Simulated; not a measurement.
**Dy⁴⁺: atomic calculation**

- system: the Dy⁴⁺ ion in the configuration [Kr] 4d10 4f9 5s1 5p6 (high spin).
- method: scalar-relativistic Kohn-Sham, PBE, spin-polarised, spherical densities, finite nucleus (the in-house radial solver)

## Summary

- outcome: converged
- total energy: −12151.6522 hartree
- kinetic energy: 13107.7357 hartree
- electron–nucleus energy: −29624.9560 hartree
- Hartree energy: 4627.1772 hartree
- exchange–correlation energy: −261.609138 hartree
- radius at density 0.001 e/bohr³: 3.06 bohr
- SCF iterations: 16
- hardware: 1 CPU thread, shared host

## Input
```
Z 66
configuration [Kr] 4d10 4f9 5s1 5p6
relativity scalar-relativistic
functional pbe,pbe
spin polarised
nucleus finite rms 5.2218 fm
c 137.035999084
```

Energies in input and log are in hartree, lengths in bohr (the nuclear radius in fm).

## Log
```
1s      1   1.0000       -1973.45112940
2s      1   1.0000        -330.16032271
2p      1   3.0000        -293.18189486
3s      1   1.0000         -74.95336017
3p      1   3.0000         -63.59811450
3d      1   5.0000         -48.98039808
4s      1   1.0000         -16.36197976
4p      1   3.0000         -12.61946870
4d      1   5.0000          -7.51921777
4f      1   7.0000          -1.95728960
5s      1   1.0000          -3.50685645
5p      1   3.0000          -2.56058159
1s      2   1.0000       -1973.44688149
2s      2   1.0000        -330.15602854
2p      2   3.0000        -293.17801421
3s      2   1.0000         -74.87346819
3p      2   3.0000         -63.51839901
3d      2   5.0000         -48.91891598
4s      2   1.0000         -16.18681468
4p      2   3.0000         -12.44568010
4d      2   5.0000          -7.34530788
4f      2   2.0000          -1.79006324
5s      2   0.0000          -3.38454743
5p      2   3.0000          -2.46325989
Etot -12151.65223475284
Ekin 13107.735678865083
Encl -29624.956012396346
Eh 4627.177236452485
Exc -261.6091376740619
err 7.763865636770557e-09
it 16
```

## Slater integrals of the outer shells (hartree)

```
 integral   value
F0(4f,4f)  1.1874
F2(4f,4f)  0.5632
F4(4f,4f)  0.3530
F6(4f,4f)  0.2539
F0(4f,5p)  0.7548
F2(4f,5p)  0.2625
G2(4f,5p)  0.1330
G4(4f,5p)  0.1042
F0(4f,5s)  0.8373
G3(4f,5s)  0.1550
F0(4f,4d)  1.3129
F2(4f,4d)  0.6293
F4(4f,4d)  0.4016
G1(4f,4d)  0.7393
```

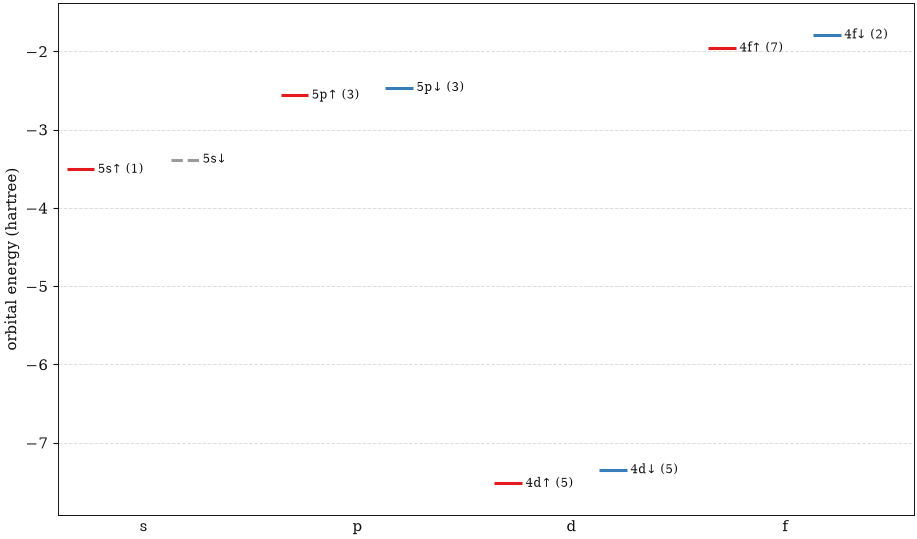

*The outer levels are drawn (occupations in brackets, up spins at the left of each column and down spins at the right, empty levels dashed).*

The highest occupied level is 4f down at −1.79 hartree. The highest 4 occupied levels, from the top down, are 4f down (−1.79 hartree), 4f up (−1.96 hartree), 5p down (−2.46 hartree), 5p up (−2.56 hartree). The lowest empty level drawn is 5s down at −3.38 hartree, below the highest occupied one, so this filling isn't the aufbau one. The largest exchange splitting (down less up) among the shells drawn in both spins is that of 4d, 0.174 hartree. The order isn't aufbau: the empty 5s down level lies under the highest occupied one.

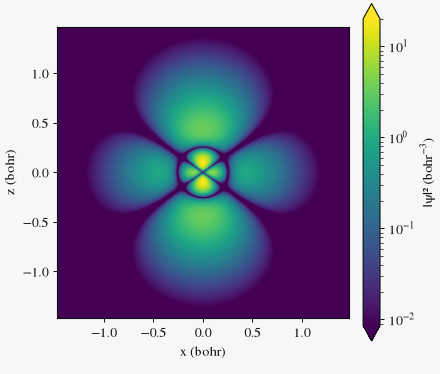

*One occupied orbital of down spin is shown. In the xz plane through the nucleus, the colour gives |ψ|² on a logarithmic scale. The radial function comes from the spherical calculation and is multiplied by a real spherical harmonic; the overall sign is chosen so that the largest lobe of P(r) is positive; at the scalar-relativistic level it is the large component.*

It is 4d(z²) of down spin. It has two nodal cones about z and 1 radial node, at r = 0.255 bohr. The outermost maximum of P² lies at 0.534 bohr, ⟨r⟩ = 0.608 bohr, 90 % of the charge lies within 0.913 bohr, and the eigenvalue is −199.9 eV, with 5 electrons in the shell for this spin.

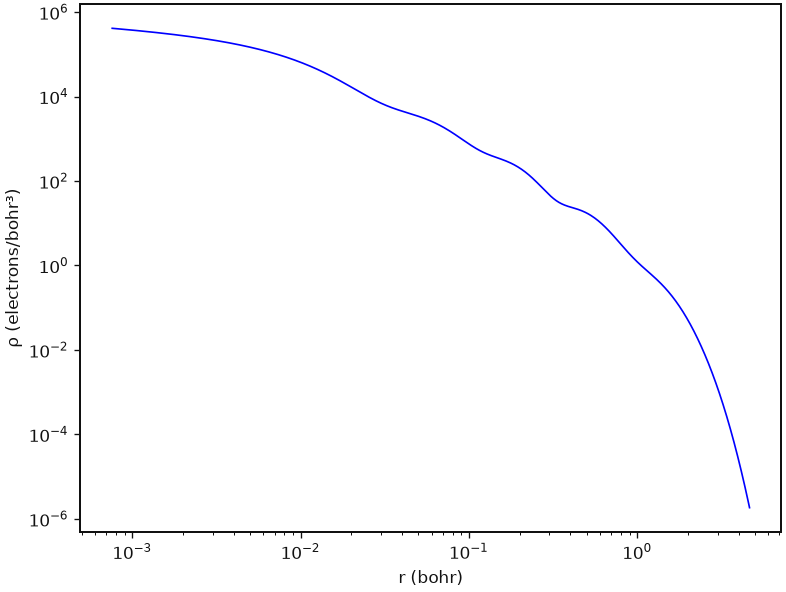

*The electron density ρ(r) on a logarithmic scale.*

The density falls from 410000 electrons/bohr³ at the inner end (r = 0.00076 bohr) to 0.001 at r = 3.06 bohr, a common measure of the size of an atom or ion. The steps in the slope mark the shells; the radial density has its minima at 0.028, 0.12 and 0.35 bohr.

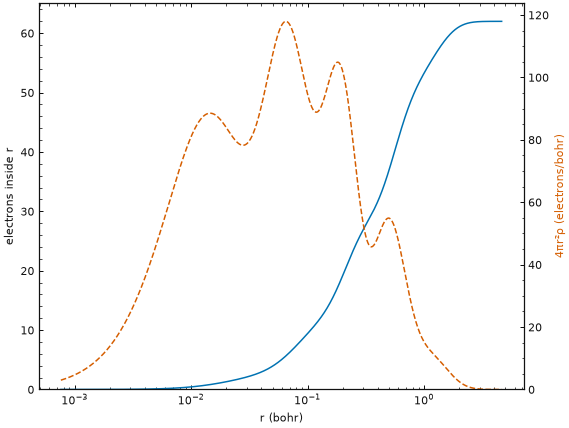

*The number of electrons inside radius r (solid) and the radial density 4πr²ρ (dashed).*

The count levels off at 62 electrons. Half of them lie within 0.387 bohr, 90 % within 1.19 bohr and 99 % within 2.14 bohr. The radial density has minima at 0.0278, 0.119 and 0.354 bohr, where the count stands at 1.9, 11.2 and 29.5; these part the shells that the density resolves.

The run behind this took 0.33 s of wall time on one thread (processor not recorded).
